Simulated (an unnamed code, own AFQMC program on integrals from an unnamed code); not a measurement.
# BSiH₂ (doublet): AFQMC on the coupled-cluster ladder at distance Si1–B2 = 5.405 Å, cc-pVDZ, part 2 of 2

unnamed code, Gaussian basis, and an in-house AFQMC program on its integrals; all values are calculated; cc-pVDZ, frozen cores.

### Step 12. CCSD(T) on UHF

Input file in.yaml:

```yaml
crystal:
  periodic: [false, false, false]
  atoms:
    - {symbol: Si, position_ang: [-0.165969, 0.000001, 1.402642]}
    - {symbol: B, position_ang: [0.313915, -0.000003, -3.981013]}
    - {symbol: H, position_ang: [0.628806, -1.206837, 1.808060]}
    - {symbol: H, position_ang: [0.628807, 1.206840, 1.808058]}
basis:
  gaussian: {orbitals: cc-pVDZ}
magnetization: {spin_polarized: true, initial_magnetization: 1}
correlation: {method: ccsd_t, electrons: outside_noble_gas, hamiltonian_folder: ham}
```

The run is started by

```bash
dft run in.yaml --threads 1 --pin off --events-out ev --progress --plain --max-ram 1382MiB
```

Log, cut to the lines that bear on the results:

```text
Functional definition: HF
  name "HF"
  cite "Fock, Z. Phys. 61, 126 (1930) doi:10.1007/BF01340294"
  parent pbe
[...]
404 factors; integrals over basis functions are off by at most 9.8e-4 eV
[...]
mean field -8559.37554528 eV, -314.5512495357 hartree, gradient 3.5e-8 eV, S^2 1.300573; 42 other end points of the search recorded, 0 dependent functions left out
determinant -8559.37554528 eV, -314.5512495357 hartree, with singles and doubles -8563.86778079 eV, -314.7163361461 hartree
determinant -8559.37350592 eV, -314.5511745909 hartree, with singles and doubles -8563.86690380 eV, -314.7163039170 hartree
determinant -8559.36647455 eV, -314.5509161926 hartree, with singles and doubles -8563.85211380 eV, -314.7157603948 hartree
determinant -8559.36617378 eV, -314.5509051398 hartree, with singles and doubles -8563.85211943 eV, -314.7157606017 hartree
[...]
determinant -8559.36164436 eV, -314.5507386866 hartree, with singles and doubles -8563.89893143 eV, -314.7174809107 hartree
determinant -8559.15774290 eV, -314.5432454461 hartree, with singles and doubles -8563.91897262 eV, -314.7182174111 hartree
determinant -8559.15071463 eV, -314.5429871619 hartree, with singles and doubles -8563.91368851 eV, -314.7180232234 hartree
determinant -8559.17269649 eV, -314.5437949803 hartree, with singles and doubles -8563.93183307 eV, -314.7186900239 hartree
6 core orbitals not correlated: weight in the atoms' cores, before any rotation towards them, 1.000 or more for the frozen orbitals, at most 0.000 for the correlated occupied ones
reference -8559.37554528 eV, -314.5512495357 hartree; 5, 4 occupied and 31, 32 virtual orbitals, 404 factors
second order -3.08896522 eV of doubles, -0.00000000 eV of singles
cycle   1  -4.54258810 eV  change   -1.0e-6 eV  update   5.7e-6
perturbative correction -0.08495958 eV, -0.0031222069 hartree
Total energy: -8564.00309296 eV, -314.7213087763 hartree
```

Wall time 7.5 s (1 thread of AMD EPYC 9R45 (Zen 5), shared host).

From the report: ⟨S²⟩ of the determinant 1.301 (pure doublet: 0.75); correlation -4.6275 eV; T1 0.101; largest double amplitude 0.14. The determinant is far from a pure spin state, so its energy mixes those of several spin states (harmless only where they are near-degenerate, as at dissociation).

This run also writes the integrals to the folder ham.

### Step 13. CCSDT(Q) on UHF

in.yaml, as its differences from that of step 12:

```diff
@@ -10,2 +10,2 @@
 magnetization: {spin_polarized: true, initial_magnetization: 1}
-correlation: {method: ccsd_t, electrons: outside_noble_gas, hamiltonian_folder: ham}
+correlation: {method: ccsdt_q, electrons: outside_noble_gas}
```

Same command.

Log, cut to the lines that bear on the results:

```text
Functional definition: HF
  name "HF"
  cite "Fock, Z. Phys. 61, 126 (1930) doi:10.1007/BF01340294"
  parent pbe
[...]
748 factors; integrals over basis functions are off by at most 1.5e-7 eV
[...]
mean field -8559.37557390 eV, -314.5512505877 hartree, gradient 2.5e-8 eV, S^2 1.300578; 42 other end points of the search recorded, 0 dependent functions left out
determinant -8559.37557390 eV, -314.5512505877 hartree, with singles and doubles -8563.86780656 eV, -314.7163370929 hartree
determinant -8559.37354379 eV, -314.5511759824 hartree, with singles and doubles -8563.86693840 eV, -314.7163051887 hartree
determinant -8559.36650494 eV, -314.5509173096 hartree, with singles and doubles -8563.85214171 eV, -314.7157614204 hartree
determinant -8559.36619930 eV, -314.5509060774 hartree, with singles and doubles -8563.85214672 eV, -314.7157616045 hartree
[...]
determinant -8559.15776507 eV, -314.5432462608 hartree, with singles and doubles -8563.91900512 eV, -314.7182186052 hartree
determinant -8559.15074111 eV, -314.5429881351 hartree, with singles and doubles -8563.91372496 eV, -314.7180245629 hartree
determinant -8559.17272295 eV, -314.5437959528 hartree, with singles and doubles -8563.93187257 eV, -314.7186914755 hartree
6 core orbitals not correlated: weight in the atoms' cores, before any rotation towards them, 1.000 or more for the frozen orbitals, at most 0.000 for the correlated occupied ones
reference -8559.37557390 eV, -314.5512505877 hartree; 5, 4 occupied and 31, 32 virtual orbitals, 748 factors
second order -3.08899212 eV of doubles, -0.00000000 eV of singles
cycle   1  -3.90863658 eV  change   -8.2e-1 eV  update   8.8e-2
[...]
cycle  52  -4.66543423 eV  change    9.7e-9 eV  update   9.3e-7
perturbative correction -0.00316710 eV, -0.0001163887 hartree
Total energy: -8564.04417523 eV, -314.7228185221 hartree
```

Wall time 34 s (1 thread of AMD EPYC 9R45 (Zen 5), shared host); peak memory 0.4 GiB.

From the report: ⟨S²⟩ of the determinant 1.301 (pure doublet: 0.75); correlation -4.6686 eV; T1 0.116; largest double amplitude 0.17. The determinant is far from a pure spin state, so its energy mixes those of several spin states (harmless only where they are near-degenerate, as at dissociation).

### Step 14. Phaseless AFQMC, CISD trial on UHF

It reads the integrals that the CCSD(T) run on this determinant wrote.

The run is started by

```bash
afqmc ham --method phaseless --trial cisd --walkers 60 --populations 1 --least-time 40 --time-step 0.005 --steps-per-block 50 --equilibration-blocks 40 --max-blocks 300 --target-error 0.00072 --factor-cut 1e-05 --start spin_pure --seed 3502 --release-times 0.24,0.51,0.99,1.62,2.4 --release-step 0.03 --release-every 4 --taylor-order 6
```

Log:

```text
orbitals 36  electrons 5 4  factors 231 of 404
reference energy -314.55124954 Eh
CCSD correlation -0.16693649 Eh in 28 cycles, weight of the determinant in the CISD state 0.7090
energy of the start -314.687844 Eh
 block  time / (1/Eh)  mean weight  energy / Eh
     1     0.250  0.9998  -314.695753
     2     0.500  0.9998  -314.701455
     3     0.750  0.9989  -314.704870
     4     1.000  0.9990  -314.708467
     5     1.250  1.0014  -314.710065
     6     1.500  1.0007  -314.711948
     7     1.750  0.9996  -314.712390
     8     2.000  0.9986  -314.715025
     9     2.250  0.9985  -314.715633
    10     2.500  1.0015  -314.717638
    11     2.750  0.9989  -314.717794
    16     4.000  0.9994  -314.711797
    21     5.250  0.9995  -314.719800
    26     6.500  1.0000  -314.719195
    31     7.750  1.0007  -314.715171
    36     9.000  0.9992  -314.718786
    41    10.250  1.0006  -314.722246
    46    11.500  1.0008  -314.717320
    51    12.750  0.9976  -314.717004
    56    14.000  1.0010  -314.714852
    61    15.250  1.0012  -314.718646
    66    16.500  0.9871  -314.721863
    71    17.750  1.0010  -314.736004
    76    19.000  0.9997  -314.722507
    81    20.250  0.9995  -314.728696
    86    21.500  0.9988  -314.736119
    91    22.750  0.9990  -314.732328
    96    24.000  1.0014  -314.721169
   101    25.250  1.0010  -314.723940
   106    26.500  1.0007  -314.718447
   111    27.750  0.9987  -314.717241
   116    29.000  0.9977  -314.722223
   121    30.250  1.0009  -314.724822
   126    31.500  1.0011  -314.728639
   131    32.750  0.9987  -314.728166
   136    34.000  1.0016  -314.724298
   141    35.250  0.9998  -314.723855
   146    36.500  0.9989  -314.724317
   151    37.750  0.9983  -314.727140
   156    39.000  0.9991  -314.721717
   161    40.250  1.0008  -314.722591
   166    41.500  0.9990  -314.721315
   171    42.750  1.0001  -314.722099
   176    44.000  1.0017  -314.721505
   181    45.250  0.9991  -314.723924
   186    46.500  1.0001  -314.722524
   191    47.750  1.0017  -314.717348
   196    49.000  0.9996  -314.729492
blocks merged  error / Eh  count
     1  0.000338  160
     2  0.000436  80
     4  0.000556  40
     8  0.000624  20
    16  0.000710  10
released: time / (1/Eh)  energy / Eh  error  mean overlap
  0.24  -314.723946  0.000640  0.9975
  0.51  -314.723473  0.000576  0.9975
  0.99  -314.722088  0.000626  1.0046
  1.62  -314.721788  0.000647  1.0042
  2.40  -314.721665  0.000986  0.9921
energy -314.723190 +/- 0.000624 Eh
```

Energy -8564.0543 ± 0.0170 eV. Caveats: constraint bias not in the error.

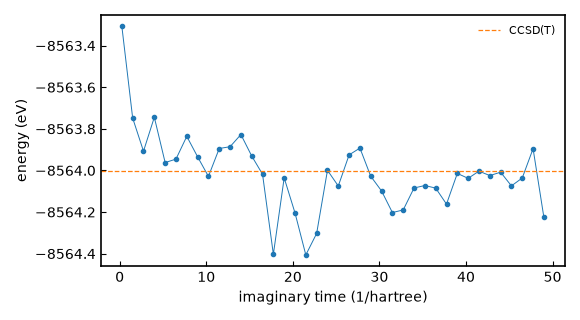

Block energies along the walk.

### Step 15. AFQMC on the ladder

On the ROHF determinant, counted from CCSDT(Q) (a yardstick, not exact):

```
                                              level  energy (eV)  from CCSDT(Q) (kJ/mol)  statistical error (kJ/mol)
                                                 HF   -8559.0813                  +478.9                                  
                                                MP2   -8562.5492                  +144.3                                  
                                               CCSD   -8563.9295                   +11.1                                  
                                            CCSD(T)   -8564.0148                    +2.9                                  
                                           CCSDT(Q)   -8564.0444                     0.0                                  
Phaseless AFQMC, CISD trial, step 0.005, 60 walkers   -8564.0543                    -1.0                         1.3
```

On the UHF determinant, counted from CCSDT(Q) (a yardstick, not exact):

| level | energy (eV) | from CCSDT(Q) (kJ/mol) | statistical error (kJ/mol) |
| --- | --- | --- | --- |
| HF | -8559.3755 | +450.5 |  |
| MP2 | -8562.4645 | +152.4 |  |
| CCSD | -8563.9181 | +12.2 |  |
| CCSD(T) | -8564.0031 | +4.0 |  |
| CCSDT(Q) | -8564.0442 | 0.0 |  |
| Phaseless AFQMC, CISD trial, step 0.005, 60 walkers | -8564.0543 | -1.0 | 1.6 |

The functionals' totals stand on their own zeros and serve differences with other points: PBE -8572.939 eV; r2SCAN -8577.056 eV; PBE0 -8574.011 eV; B3LYP -8579.350 eV; wB97M-V -8577.551 eV; B2PLYP -8574.310 eV.

### Step 16. Summary of results

The summary covers parts 1 to 2.

```
                                         quantity              value
                    CCSD(T) on ROHF from CCSDT(Q)        +2.9 kJ/mol
Phaseless AFQMC, CISD trial on ROHF from CCSDT(Q)  -1.0 ± 1.3 kJ/mol
                     CCSD(T) on UHF from CCSDT(Q)        +4.0 kJ/mol
 Phaseless AFQMC, CISD trial on UHF from CCSDT(Q)  -1.0 ± 1.6 kJ/mol
```

In words: On ROHF the phaseless walk with the CISD trial lies -1.0 kJ/mol from CCSDT(Q), within three error bars. On UHF the phaseless walk with the CISD trial lies -1.0 kJ/mol from CCSDT(Q), within three error bars. Error bars are statistical and leave out the constraint, the time step and what remains of the start.
